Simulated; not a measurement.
Consider CaIrO3, space group Cmcm.

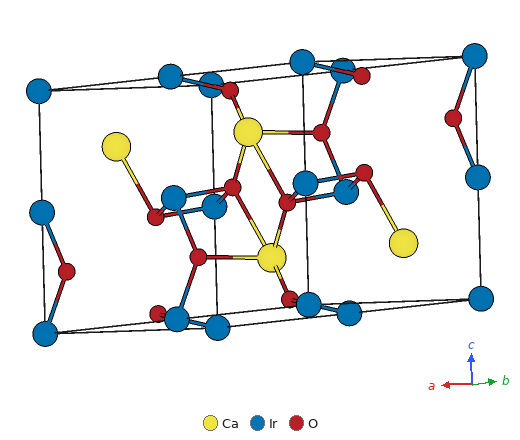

The structure (calcium yellow, iridium blue, oxygen red). Bonds to atoms that aren't drawn are left out. Some periodic images of atoms are drawn too.

It takes space group Cmcm (No. 63, orthorhombic). Conventional cell: a = 3.147 Å, b = 9.869 Å, c = 7.302 Å, α = 90.00°, β = 90.00°, γ = 90.00°. Ca has 8 O at 2.33 to 2.51 Å nearest. Nearest to Ir lie 6 O at 1.97 to 2.05 Å. O has 2 Ir at 1.97 Å and 2 Ca at 2.33 Å nearest. Nearest to O lie 2 Ir at 2.05 Å and 3 Ca at 2.46 to 2.51 Å. Farther neighbours and most contacts between anions are not listed.

```cif
data_structure
_symmetry_space_group_name_H-M 'P 1'
_symmetry_Int_Tables_number 1
_cell_length_a 5.1792
_cell_length_b 10.3585
_cell_length_c 7.3019
_cell_angle_alpha 90.000
_cell_angle_beta 90.000
_cell_angle_gamma 144.632
_cell_volume 226.75
loop_
_atom_site_label
_atom_site_type_symbol
_atom_site_fract_x
_atom_site_fract_y
_atom_site_fract_z
_atom_site_occupancy
Ca1 Ca 0.24980 0.37510 0.25000 1
Ca2 Ca 0.24980 0.87510 0.25000 1
Ca3 Ca 0.75020 0.12490 0.75000 1
Ca4 Ca 0.75020 0.62490 0.75000 1
Ir5 Ir 0.00000 0.00000 0.00000 1
Ir6 Ir 0.00000 0.50000 0.00000 1
Ir7 Ir 0.00000 0.00000 0.50000 1
Ir8 Ir 0.00000 0.50000 0.50000 1
O9 O 0.92440 0.03780 0.25000 1
O10 O 0.92440 0.53780 0.25000 1
O11 O 0.07560 0.46220 0.75000 1
O12 O 0.07560 0.96220 0.75000 1
O13 O 0.62760 0.18620 0.44950 1
O14 O 0.62760 0.68620 0.44950 1
O15 O 0.37240 0.31380 0.94950 1
O16 O 0.37240 0.81380 0.94950 1
O17 O 0.37240 0.31380 0.55050 1
O18 O 0.37240 0.81380 0.55050 1
O19 O 0.62760 0.18620 0.05050 1
O20 O 0.62760 0.68620 0.05050 1
```

Level of theory: PBE with U = 2 eV on Ir d; plane-wave spin-polarised DFT, collinear, default PAW files, self-consistent single point. Run with cutoff 420 eV, 8×4×4 k-mesh, Fermi-Dirac occupations, smearing width 0.02 eV, search for lower states off, initial order antiferro q=(0,1/2,0) +--+, supercell matrix ([1, 0, 0], [0, 2, 0], [0, 0, 1]), start orbitals matrices of the lowest run so far, starting moments on Ir, summing to 0 μB. Functional: PBE with U = 2 eV on Ir d. The cell is a database entry; whether it is the phase that this substance takes at low temperature was not checked, so the results belong to this structure alone. The self-consistent state leaves out spin–orbit coupling, though moments sit on 4d or 5d atoms. The program's own search for lower states was off in the run that this rests on.

What does the calculation give for the site moment?

Opposed moments of equal size cancel, so the cell has no net moment. Symmetry leaves 4 kinds of site among the 20 atoms, and equivalent atoms carry values of equal size. Of the site moment by atom, the largest in size is 0.395 μB, on Ir5.

Site moment by atom:

| atom | site moment (μB) |
| --- | --- |
| Ca1 | 0.000 |
| Ca2 | 0.000 |
| Ca3 | 0.000 |
| Ca4 | 0.000 |
| Ir5 | 0.395 |
| Ir6 | -0.395 |
| Ir7 | -0.395 |
| Ir8 | 0.395 |
| O9 | 0.000 |
| O10 | 0.000 |
| O11 | 0.000 |
| O12 | 0.000 |
| O13 | 0.001 |
| O14 | -0.001 |
| O15 | 0.001 |
| O16 | -0.001 |
| O17 | -0.001 |
| O18 | 0.001 |
| O19 | -0.001 |
| O20 | 0.001 |

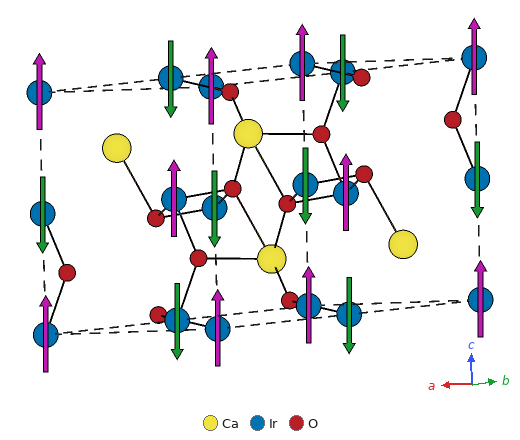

Site moment as arrows, the longest 0.395 μB. Up and down stand for the sign. Arrows give size and sign along the axis of quantisation, drawn up and down the page. The two directions have two colours.

Run time: 17 s on 8 threads of Intel Xeon 6975P-C (Granite Rapids), shared host (SCF, PBE+U, spin-polarised, CaIrO3, 20 atoms, k-mesh 8×4×4, cutoff 420 eV).

[Logs and program files are shortened in this print: banners, set-up blocks, solver, clock and traceback lines can be left out without a mark of their own.]

[Logs are printed without paths, hosts, clocks, repeated set-up lines and the standing remarks that a program may print on its own settings, such as how far it seeks lower states.]

[Hosts, paths, dates, database ids (printed as entryN), source tags and the programs' standing remarks are cut or masked in the printed files.]

[Where a cell is said to come from a database of computed structures, the database is the Materials Project.]
